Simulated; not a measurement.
# ZrSn2S3: further runs on a relaxed guess

The task, for ZrSn2S3: see whether it has a gap, which orbitals make up the states near it and how charge is shared, tighten the relaxation and compute its phonons.

Method: DFT PBE, scalar-relativistic, plane waves, PAW.

2 further runs of the same task are left out: 1 that didn't finish, 1 set aside as unsound or not needed.

## (1) Starting point

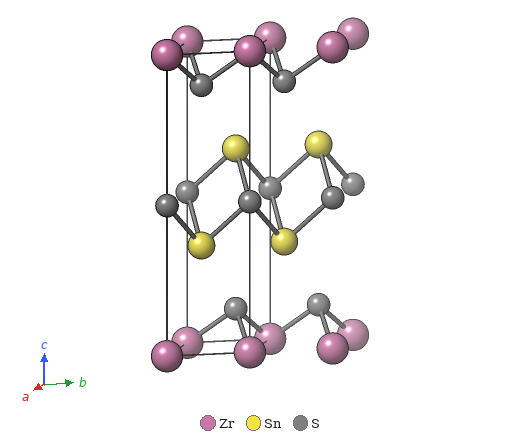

The starting structure, seen slightly off an axis (zirconium pink, tin yellow, sulfur grey). 1×2×1 cells are drawn. Atoms on the faces are drawn again on the opposite ones.

Coordinates:

```xyz
6
Lattice="3.6068 0.0000 0.0000 -1.8034 3.1236 0.0000 0.0000 0.0000 12.7403" Properties=species:S:1:pos:R:3 pbc="T T T"
Zr    0.0000    0.0000    0.0000
Sn    0.0000    2.0824    8.3019
Sn    1.8034    1.0412    4.4384
S     0.0000    2.0824    1.5229
S     1.8034    1.0412   11.2174
S     0.0000    0.0000    6.3702
```

It is the end of an earlier relaxation with the same method, from a database cell with other species swapped in; it needn't be the stable form of this composition. At a tolerance of 0.05 Å it has space group P-3m1 (No. 164); it has 23.92 Å³/atom, an uncorrected energy of -0.83 eV/atom over the elements.

## (2) Electronic structure at the relaxed geometry

Input file input.yaml:

```yaml
crystal:
  lattice:
    - [3.6068280795, 0.0, 0.0]
    - [-1.8034140397, 3.123604744, 0.0]
    - [0.0, 0.0, 12.7403218134]
  atoms:
    - { symbol: Zr, position: [0.0, 0.0, 0.0] }
    - { symbol: Sn, position: [0.3333333333, 0.6666666667, 0.6516229555] }
    - { symbol: Sn, position: [0.6666666667, 0.3333333333, 0.3483770445] }
    - { symbol: S, position: [0.3333333333, 0.6666666667, 0.1195361546] }
    - { symbol: S, position: [0.6666666667, 0.3333333333, 0.8804638454] }
    - { symbol: S, position: [0.0, 0.0, 0.5] }
basis:
  ecutwfc: 420
kpoints:
  mp_grid: { grid: [12, 12, 4] }
  band_path:
    path:
      - [[0.0, 0.0, 0.0], [0.5, 0.0, 0.0], [0.33333333, 0.33333333, 0.0], [0.0, 0.0, 0.0], [0.0, 0.0, 0.5], [0.5, 0.0, 0.5], [0.33333333, 0.33333333, 0.5], [0.0, 0.0, 0.5]]
      - [[0.5, 0.0, 0.5], [0.5, 0.0, 0.0]]
      - [[0.33333333, 0.33333333, 0.5], [0.33333333, 0.33333333, 0.0]]
    npoints: 14
hamiltonian:
  xc: pbe
scf:
  occupations: { method: gaussian, width: 0.1 }
  n_extra_bands: 15
output:
  forces: true
  stress: true
  eigenvalues: true
  populations: true
  dos: { projected: true, de: 0.02, nscf_kmesh: { grid: [15, 15, 5] } }
  bader: true
```

Command:

```bash
$ dft run input.yaml --threads 1 --pin off --max-ram 2560MiB --backend cpu --events-out ev --progress --plain --runs-dir out
```

Standard output:

```text
Warning: RAYON_NUM_THREADS=1 ignored (pool sized by the plan → 1); use --threads N
scf.n_extra_bands = 15 over 29 filled bands (N_el = 58.0): the run solves 44 bands
Engine: dft, x86_64-unknown-linux-gnu
Pseudopotentials: kind: paw
Pseudopotential: Zr, paw, valence charge 12, recommended cutoff 420 eV (normal), Zr.paw
Pseudopotential: Sn, paw, valence charge 14, recommended cutoff 420 eV (normal), Sn.paw
Pseudopotential: S, paw, valence charge 6, recommended cutoff 420 eV (normal), S.paw
Functional definition: PBE
  parameter kappa = 0.804
  parameter beta = 0.06672455060314922
  exchange = pbe_x(kappa = kappa, mu = beta*pi^2/3)
  correlation = pbe_c(beta = beta)
Crystal: 6 atoms, lattice volume = 143.536 Å³
Basis set: ecut = 420 eV, 2779 PW (Γ), exchange–correlation on 50×50×180 points (8 copies of the dense FFT grid, shifted against one another)
Bands: 44, of which v1, the nominal top of the filled ones, is band 29 counted from 1 (28 counted from 0)
Symmetry: 12 space group operations
Space group: P-3m1 (ITA 164), of the structure as read, at distance tolerance 5.2e-5 Å
k-points: 69 of 576
Non-local potential: Zr, projectors of the file, l = 0: 3, l = 1: 2, l = 2: 2, l = 3: 2
Non-local potential: Sn, projectors of the file, l = 0: 2, l = 1: 2, l = 2: 2, l = 3: 2
Non-local potential: S, projectors of the file, l = 0: 2, l = 1: 2, l = 2: 2
PAW form: soft (Blöchl's): semilocal exchange-correlation on the pseudo side does not see the compensation charge
PAW one-centre angular grid: Zr, 590 points (default); XC on 64 Gauss nodes
PAW one-centre angular grid: Sn, 590 points (default); XC on 64 Gauss nodes
PAW one-centre angular grid: S, 110 points (default); XC on 64 Gauss nodes
Initial density: superposition of atomic densities (neutral atoms: chi_scale 0, normalization atom), corrected by the library's trained network
Initial wavefunctions: pseudopotential atomic-orbital guess
Functional: x = pbe(κ = 0.804, μ = 0.2195149727645171), c = pbe(β = 0.06672455060314922)
SCF iter   1: F=—  HF=-18943.484184 eV  |F-HF|=—  |Δ(HF+E_count)|=         —  Δρ=3.52e-3  dr2=4.02e-1  ethr=1.77e-3  ⟨swp⟩=7.2  Hψ=14811  notcnv=0  defer=128
preconditioner: auto → Kerker (q_TF=auto, 2.346 Å⁻¹)  [metal: Δε(μ)=0.028 eV  Ē_g=9.841 eV  σ=0.100 eV  W_gap=0.16  n_scr=38 (ndim 8)  ℏωp=17.0 eV  f_vac=0.002  D(μ)=2.71/eV (n_scr^D=6)]
SCF iter   2: F=—  HF=-18943.468147 eV  |F-HF|=—  |Δ(HF+E_count)|=   1.60e-2  Δρ=2.08e-3  dr2=1.73e-1  ethr=6.92e-4  ⟨swp⟩=1.0  Hψ=3588  notcnv=0  defer=164
SCF iter   3: F=—  HF=-18943.455595 eV  |F-HF|=—  |Δ(HF+E_count)|=   1.26e-2  Δρ=9.67e-4  dr2=1.70e-2  ethr=2.98e-4  ⟨swp⟩=1.0  Hψ=2491  notcnv=0  defer=164
SCF iter   4: F=—  HF=-18943.454017 eV  |F-HF|=—  |Δ(HF+E_count)|=   1.58e-3  Δρ=4.38e-4  dr2=1.35e-3  ethr=2.93e-5  ⟨swp⟩=1.0  Hψ=2630  notcnv=0  defer=182
SCF iter   5: F=—  HF=-18943.453884 eV  |F-HF|=—  |Δ(HF+E_count)|=   1.32e-4  Δρ=1.78e-4  dr2=1.11e-4  ethr=2.32e-6  ⟨swp⟩=1.9  Hψ=3296  notcnv=0  defer=197
SCF iter   6: F=—  HF=-18943.453901 eV  |F-HF|=—  |Δ(HF+E_count)|=   1.68e-5  Δρ=6.14e-5  dr2=1.53e-5  ethr=1.91e-7  ⟨swp⟩=2.0  Hψ=3591  notcnv=0  defer=203
SCF iter   7: F=—  HF=-18943.453956 eV  |F-HF|=—  |Δ(HF+E_count)|=   5.47e-5  Δρ=1.97e-5  dr2=1.15e-6  ethr=2.63e-8  ⟨swp⟩=2.1  Hψ=3512  notcnv=0  defer=240
SCF iter   8: F=—  HF=-18943.453956 eV  |F-HF|=—  |Δ(HF+E_count)|=   2.36e-7  Δρ=5.70e-6  dr2=1.39e-7  ethr=1.98e-9  ⟨swp⟩=2.3  Hψ=3785  notcnv=0  defer=240
SCF iter   9: F=-18943.453956 eV  HF=-18943.453956 eV  |F-HF|=1.59e-9  |Δ(HF+E_count)|=   2.57e-8  Δρ=2.06e-6  dr2=1.10e-8  ethr=1.72e-10  ⟨swp⟩=10.7  Hψ=14138  notcnv=0
SCF 1 converged in 9 iterations: F = -18943.453956 eV  dr2 = 1.10e-8
NSCF: frozen V_eff on 129 k-points
NSCF: frozen V_eff on 119 k-points
SCF converged after 9 iterations
Free energy (F): -18943.453956 eV
Harris-Foulkes:  -18943.453956 eV  (|F-HF|=1.59e-9)
Internal energy: -18943.440987 eV  (E = F + TS)
E sigma→0 (E₀):  -18943.447471 eV
Entropy (-TS):   -0.012969 eV (-2.162 meV/atom)
Fermi energy:    9.091601 eV
--- Per-component energies (eV) ---
  E_band       = -348.548738
  E_kinetic    = 1023.033096
  E_local      = -3183.585095  (includes V_loc(G=0)·N_el)
  E_nonlocal   = 98.010194
  E_hartree    = 1578.112043
  E_xc         = -1219.681906
  E_vxc        = -646.645643  (∫ρ·V_xc dr)
  E_paw        = -13021.163352  (= ΣΔE_a)
  E_vpaw       = -795.585071  (= ΣTr[D̂ρ^β])
  E_aug_tail   = 0.000028  (compensation charges beyond the density's cutoff)
  E_ewald      = -4218.165995
  E_smearing   = -0.012969  (= −TS)
  E_closure    = 0.000000  (closes the sum)
  Σ components = -18943.453956   (vs F -18943.453956, Δ=0.00e0)
--- Forces (eV/Å), atoms counted from 1 ---
  atom   1  Zr     0.00000000     0.00000000     0.00000000
  atom   2  Sn     0.00000000    -0.00000000    -0.00151661
  atom   3  Sn    -0.00000000     0.00000000     0.00151661
  atom   4  S      0.00000000     0.00000000     0.00084274
  atom   5  S     -0.00000000    -0.00000000    -0.00084274
  atom   6  S      0.00000000    -0.00000000     0.00000000
  max |Σ_I F_I| component: 1.16e-17 eV/Å
--- Stress (GPa, compression-positive) ---
        0.013585      -0.000000      -0.000000
       -0.000000       0.013585       0.000000
       -0.000000       0.000000       0.009035
  P = ⅓ Tr σ = 0.0121 GPa (0.121 kbar)
--- Band table (eV; the first three rows and the last of 69) ---
  k-point 0: bands = ["-40.6421", "-18.7047", "-18.5696", "-18.5696", "-12.8251", "-12.8187", "-12.7817", "-12.7817", "-12.7800", "-12.7800", "-12.7673", "-12.7673", "-12.7649", "-12.7649", "-5.4047", "-4.6653", "-3.6960", "-0.3174", "1.6592", "4.1708", "5.2814", "5.5482", "5.5482", "7.2209", "7.2209", "7.8493", "7.8493", "7.8903", "9.6731", "9.7938", "9.7938", "10.8745", "12.7274", "12.7274", "13.0980", "13.3005", "13.3005", "13.9535", "13.9887", "14.5982", "14.5982", "16.0128", "17.2072", "17.2072"]
  k-point 1: bands = ["-40.6421", "-18.7047", "-18.5696", "-18.5696", "-12.8251", "-12.8188", "-12.7817", "-12.7817", "-12.7800", "-12.7800", "-12.7673", "-12.7673", "-12.7649", "-12.7649", "-5.4037", "-4.6694", "-3.6905", "-0.3406", "1.7469", "3.8583", "5.5482", "5.5482", "5.7643", "7.2210", "7.2210", "7.4486", "7.8491", "7.8491", "9.7938", "9.7938", "10.0082", "10.8073", "12.7585", "12.7585", "12.8675", "13.2404", "13.2404", "13.9285", "14.3598", "14.6473", "14.6473", "15.7000", "17.1611", "17.1611"]
  k-point 2: bands = ["-40.6421", "-18.7047", "-18.5696", "-18.5696", "-12.8251", "-12.8188", "-12.7817", "-12.7817", "-12.7800", "-12.7800", "-12.7673", "-12.7673", "-12.7649", "-12.7649", "-5.4026", "-4.6734", "-3.6850", "-0.3628", "1.8443", "3.6190", "5.5482", "5.5482", "6.6078", "6.6138", "7.2212", "7.2212", "7.8489", "7.8489", "9.7939", "9.7939", "10.4144", "10.6233", "12.6868", "12.7974", "12.7974", "13.1747", "13.1747", "13.9262", "14.6949", "14.6949", "14.8535", "15.2090", "17.1194", "17.1194"]
  k-point 68: bands = ["-40.6155", "-18.7779", "-18.7779", "-18.6260", "-12.8120", "-12.7934", "-12.7934", "-12.7928", "-12.7742", "-12.7742", "-12.7469", "-12.7452", "-12.7417", "-12.7417", "-3.8497", "-3.4636", "-3.4636", "2.2244", "2.2244", "4.2112", "4.4371", "4.4371", "4.7202", "5.2495", "5.2495", "5.9028", "5.9028", "5.9368", "8.6689", "8.6689", "8.7967", "10.5892", "11.1488", "11.1571", "11.1571", "11.9362", "11.9362", "13.9872", "13.9872", "16.3826", "16.3958", "16.5254", "16.5254", "17.4600"]
--- Löwdin populations: 6 sites ---
  site symbol       q [e]
     0     Zr     11.3214
     1     Sn     13.7037
     2     Sn     13.7037
     3      S      6.3650
     4      S      6.3650
     5      S      6.2954
  spilling = 0.004239 (of n_electrons = 58.000000)
--- Bader charges: 6 sites ---
  site symbol  charge [e]  shift [e]
     0     Zr      1.9635     0.0012
     1     Sn      0.6490     0.0000
     2     Sn      0.6490     0.0000
     3      S     -1.1453     0.0006
     4      S     -1.1453     0.0006
     5      S     -0.9709     0.0000
  estimated error of the sums over rays = 8.3e-4 e
```

Run time: 92 s. Hardware: 1 thread of Intel Xeon Platinum 8375C at 2.90GHz (Ice Lake), shared host; peak memory 0.82 GiB.

Per atom:

```csv
atom,Löwdin electrons,Bader charge (e),Bader volume (Å³)
Zr1,11.32,+1.96,13.0
Sn2,13.70,+0.65,27.1
Sn3,13.70,+0.65,27.1
S4,6.37,-1.15,26.6
S5,6.37,-1.15,26.6
S6,6.30,-0.97,23.1
```

The Löwdin counts miss 0.25 of the 58 electrons, which the atomic orbitals do not span, so they are no charges.

From bands.tsv, the levels nearest the Fermi level at the path's corners, in eV from the Fermi level:

```tsv
point	band 27	band 28	band 29	band 30	band 31	band 32	band 33	band 34
Γ	-1.24	-1.20	0.58	0.70	0.70	1.78	3.64	3.64
M	-2.14	-1.97	-1.79	-0.40	0.70	1.22	2.28	2.60
K	-3.32	-3.08	-0.40	-0.32	-0.32	1.62	1.76	1.76
Γ	-1.24	-1.20	0.58	0.70	0.70	1.78	3.64	3.64
A	-1.24	-1.24	0.70	0.70	1.32	1.53	3.60	3.71
L	-2.68	-2.15	-1.74	-0.25	0.75	1.35	2.36	2.59
H	-3.19	-3.15	-0.42	-0.42	-0.29	1.50	2.06	2.06
A	-1.24	-1.24	0.70	0.70	1.32	1.53	3.60	3.71
L	-2.68	-2.15	-1.74	-0.25	0.75	1.35	2.36	2.59
M	-2.14	-1.97	-1.79	-0.40	0.70	1.22	2.28	2.60
H	-3.19	-3.15	-0.42	-0.42	-0.29	1.50	2.06	2.06
K	-3.32	-3.08	-0.40	-0.32	-0.32	1.62	1.76	1.76
```

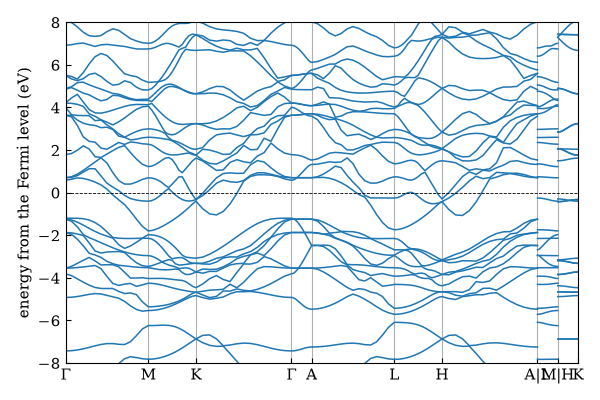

Bands along the path. Deeper bands lie below the window drawn.

States per cell in windows of 1 eV, from dos.tsv and pdos.tsv (zero at the Fermi level):

| from | to | total | Zr 4d | Sn 5s | Sn 5p | S 3p |
| --- | --- | --- | --- | --- | --- | --- |
| -8 | -7 | 2.40 | 0.01 | 1.39 | 0.22 | 0.62 |
| -7 | -6 | 0.84 | 0.01 | 0.56 | 0.08 | 0.18 |
| -6 | -5 | 1.33 | 0.19 | 0.06 | 0.19 | 0.79 |
| -5 | -4 | 4.43 | 0.61 | 0.16 | 0.51 | 2.90 |
| -4 | -3 | 6.14 | 0.95 | 0.36 | 0.60 | 4.02 |
| -3 | -2 | 5.05 | 0.33 | 0.36 | 0.44 | 3.76 |
| -2 | -1 | 1.64 | 0.07 | 0.09 | 0.46 | 0.93 |
| -1 | 0 | 1.37 | 0.30 | 0.08 | 0.76 | 0.14 |
| 0 | 1 | 3.27 | 1.22 | 0.09 | 1.25 | 0.50 |
| 1 | 2 | 3.67 | 1.23 | 0.08 | 1.55 | 0.54 |
| 2 | 3 | 4.95 | 2.14 | 0.05 | 1.70 | 0.67 |
| 3 | 4 | 3.68 | 0.85 | 0.05 | 1.48 | 0.79 |
| 4 | 5 | 4.05 | 0.94 | 0.02 | 1.43 | 0.82 |
| 5 | 6 | 2.46 | 0.34 | 0.00 | 0.29 | 0.25 |

A further 35 or so states lie below the table's range.

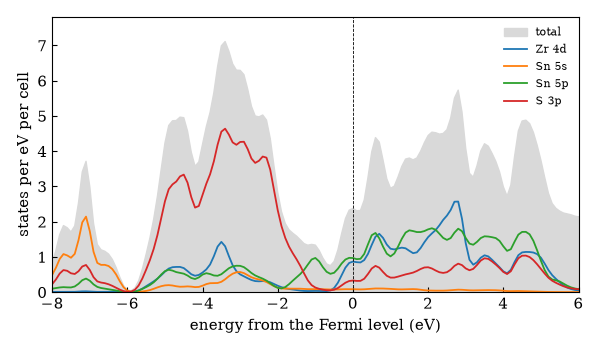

Total and projected density of states, smoothed over about 0.40 eV.

## (3) Changed: hubbard.sites [{species: Zr, l: d, u_eff: 1.0}], hubbard.double_counting fll

Input file input.yaml:

```yaml
crystal:
  lattice:
    - [3.6068280795, 0.0, 0.0]
    - [-1.8034140397, 3.123604744, 0.0]
    - [0.0, 0.0, 12.7403218134]
  atoms:
    - { symbol: Zr, position: [0.0, 0.0, 0.0] }
    - { symbol: Sn, position: [0.3333333333, 0.6666666667, 0.6516229555] }
    - { symbol: Sn, position: [0.6666666667, 0.3333333333, 0.3483770445] }
    - { symbol: S, position: [0.3333333333, 0.6666666667, 0.1195361546] }
    - { symbol: S, position: [0.6666666667, 0.3333333333, 0.8804638454] }
    - { symbol: S, position: [0.0, 0.0, 0.5] }
basis:
  ecutwfc: 420
kpoints:
  mp_grid: { grid: [12, 12, 4] }
hamiltonian:
  xc: pbe
  hubbard: { sites: [{ species: Zr, l: d, u_eff: 1.0 }], double_counting: fll }
scf:
  occupations: { method: gaussian, width: 0.1 }
output:
  forces: true
  eigenvalues: true
  stress: true
```

Command:

```bash
$ dft run input.yaml --threads 1 --pin off --max-ram 2560MiB --backend cpu --events-out ev --progress --plain --runs-dir out
```

Standard output (excerpt; [...] marks lines left out):

```text
Warning: RAYON_NUM_THREADS=1 ignored (pool sized by the plan → 1); use --threads N
Zr: projections on atomic orbitals take those of the free atom [Ar 3d10] 4s2 4p6 4d2 5s2, of charge +0.00 (hamiltonian.pseudopotentials.projection_atoms); the dataset's partial waves leave at most 4.4e-6 of an orbital's norm unspanned inside its sphere
Sn: projections on atomic orbitals take those of the free atom [Kr] 4d10 5s2 5p2, of charge +0.00 (hamiltonian.pseudopotentials.projection_atoms); the dataset's partial waves leave at most 5.0e-6 of an orbital's norm unspanned inside its sphere
S: projections on atomic orbitals take those of the free atom [Ne] 3s2 3p4, of charge +0.00 (hamiltonian.pseudopotentials.projection_atoms); the dataset's partial waves leave at most 1.6e-7 of an orbital's norm unspanned inside its sphere
[...]
[... 1 set-up line as earlier in the session ...]
[...]
SCF iter  11: F=-18942.464725 eV  HF=-18942.464725 eV  |F-HF|=3.78e-9  |Δ(HF+E_count)|=   2.05e-8  Δρ=2.48e-6  dr2=1.23e-8  ethr=1.72e-10  ⟨swp⟩=10.8  Hψ=11770  notcnv=0
[...]
SCF converged after 11 iterations
Free energy (F): -18942.464725 eV
[...]
E sigma→0 (E₀):  -18942.458104 eV
Entropy (-TS):   -0.013242 eV (-2.207 meV/atom)
Fermi energy:    9.159916 eV
[...]
--- Forces (eV/Å), atoms counted from 1 ---
  atom   1  Zr     0.00000000     0.00000000     0.00000000
  atom   2  Sn     0.00000000     0.00000000    -0.02955605
  atom   3  Sn    -0.00000000    -0.00000000     0.02955605
  atom   4  S      0.00000000     0.00000000     0.01726765
  atom   5  S     -0.00000000    -0.00000000    -0.01726765
  atom   6  S      0.00000000     0.00000000     0.00000000
[...]
--- Stress (GPa, compression-positive) ---
        0.403987      -0.000000      -0.000000
       -0.000000       0.403987       0.000000
       -0.000000       0.000000       0.277516
  P = ⅓ Tr σ = 0.3618 GPa (3.618 kbar)
--- Band table (eV; the first three rows and the last of 69) ---
[...]
Occupation matrices written to <dir>
```

It took 25 s on 1 thread of Intel Xeon Platinum 8375C at 2.90GHz (Ice Lake), shared host; peak memory 0.85 GiB.

```csv
run,ending,energy change,pressure (GPa),gap (eV),force (eV/Å),cycles,time
step 2,converged,0,0.0,0.00,0.00,9,92 s
variant,converged,+164.9 meV/atom (U changed: no physical gain or loss),0.4,0.00,0.03,11,25 s
```

Changing the Hubbard U moves the energy by +164.9 meV/atom, and the pressure goes from 0.0 to 0.4 GPa and the largest force goes from 0.00 to 0.03 eV/Å. The U term adds an energy of its own, so the shift says nothing about which run is better.

## (4) Relaxing to 0.001 eV/Å, on the response runs' mesh and smearing

Input file input.yaml:

```yaml
crystal:
  lattice:
    - [3.6068280795, 0.0, 0.0]
    - [-1.8034140397, 3.123604744, 0.0]
    - [0.0, 0.0, 12.7403218134]
  atoms:
    - { symbol: Zr, position: [0.0, 0.0, 0.0] }
    - { symbol: Sn, position: [0.3333333333, 0.6666666667, 0.6516229555] }
    - { symbol: Sn, position: [0.6666666667, 0.3333333333, 0.3483770445] }
    - { symbol: S, position: [0.3333333333, 0.6666666667, 0.1195361546] }
    - { symbol: S, position: [0.6666666667, 0.3333333333, 0.8804638454] }
    - { symbol: S, position: [0.0, 0.0, 0.5] }
basis:
  ecutwfc: 420
kpoints:
  mp_grid: { grid: [12, 12, 4] }
hamiltonian:
  xc: pbe
scf:
  occupations: { method: fermi_dirac, width: 0.15 }
output:
  forces: true
  stress: true
  eigenvalues: true
relax:
  adjacent_minimum: "off"
  f_tol: 0.001
  max_steps: 60
  cell: { stress_tol: 0.01 }
```

Command:

```bash
$ dft run input.yaml --threads 1 --pin off --max-ram 2560MiB --backend cpu --events-out ev --progress --plain --runs-dir out
```

Standard output (excerpt; [...] marks lines left out):

```text
Warning: RAYON_NUM_THREADS=1 ignored (pool sized by the plan → 1); use --threads N
band count auto-derived: 36 (N_el = 58.0; filled up to band 29; 35 by the electrons, moments and atoms)
[...]
[... 5 set-up lines as earlier in the session ...]
[...]
Crystal: 6 atoms, lattice volume = 143.536 Å³
Basis set: ecut = 420 eV, 2779 PW (Γ), exchange–correlation on 50×50×180 points (8 copies of the dense FFT grid, shifted against one another)
Bands: 36, of which v1, the nominal top of the filled ones, is band 29 counted from 1 (28 counted from 0)
[... 1 set-up line as earlier in the session ...]
[...]
--- Band table (eV; the first three rows and the last of 69) ---
[...]
--- Relaxed structure (4 steps of the walk, 3 accepted, 1 SCFs on fresh bases) ---
  F+E_penalty+E_count = -18943.53073874 eV   max|allowed force component| = 3.465e-4 eV/Å   (the final SCF, on the basis selected at the relaxed cell)
  cell:  # Å, volume = 143.8988 Å³
    - [3.6122414102583957, -2.8910928560509412e-11, -1.3664539732306543e-19]
    - [-1.8061207051041603, 3.1282928259003526, 6.832269866342606e-20]
    - [-4.826696193508606e-19, 1.1588063395976978e-29, 12.734242925195613]
  atoms:
    - { symbol: Zr, position: [-3.416143953037072e-35, -3.382587277596483e-35, -5.673337447123517e-21] }
    - { symbol: Sn, position: [0.33333333333333337, 0.6666666666666666, 0.6514952071410239] }
    - { symbol: Sn, position: [0.6666666666666666, 0.33333333333333326, 0.34850479285897645] }
    - { symbol: S, position: [0.33333333333333337, 0.6666666666666666, 0.11937984440441755] }
    - { symbol: S, position: [0.6666666666666666, 0.33333333333333326, 0.8806201555955826] }
    - { symbol: S, position: [-9.62964972193618e-35, -6.465451631948164e-35, 0.5] }
```

Run time: 86 s. Hardware: 1 thread of Intel Xeon Platinum 8375C at 2.90GHz (Ice Lake), shared host; peak memory 0.66 GiB.

The steps of the relaxation:

| step | energy from step 1 (eV/cell) | largest force component (eV/Å) | pressure (GPa) | volume (Å³) |
| --- | --- | --- | --- | --- |
| 1 | 0.0000 | 0.0086 | 0.10 | 143.54 |
| 2 | 0.0002 | 0.0228 | -0.05 | 144.26 |
| 3 | -0.0002 | 0.0015 | 0.01 | 143.90 |
| 4 | -0.0002 | 0.0004 | 0.00 | 143.90 |
| 5 | -0.0003 | 0.0003 | 0.00 | 143.90 |

Step 1 is the start. Step 5 repeats the geometry before it on a plane-wave basis chosen anew for that cell, so its energy need not be comparable with the rows above. Step 2 was tried and not accepted.

|  | before | after | change |
| --- | --- | --- | --- |
| a (Å) | 3.607 | 3.612 | +0.2 % |
| b (Å) | 3.607 | 3.612 | +0.2 % |
| c (Å) | 12.740 | 12.734 | 0.0 % |
| volume (Å³/atom) | 23.92 | 23.98 | +0.3 % |
| shortest distance (Å) | 2.580 | 2.581 | 0.0 % |
| space group (0.01 Å) | P-3m1 | P-3m1 | same |

The run keeps the 12 symmetry operations of the start, so it could not have lowered the symmetry.

(Continued in part 2 of 2.)
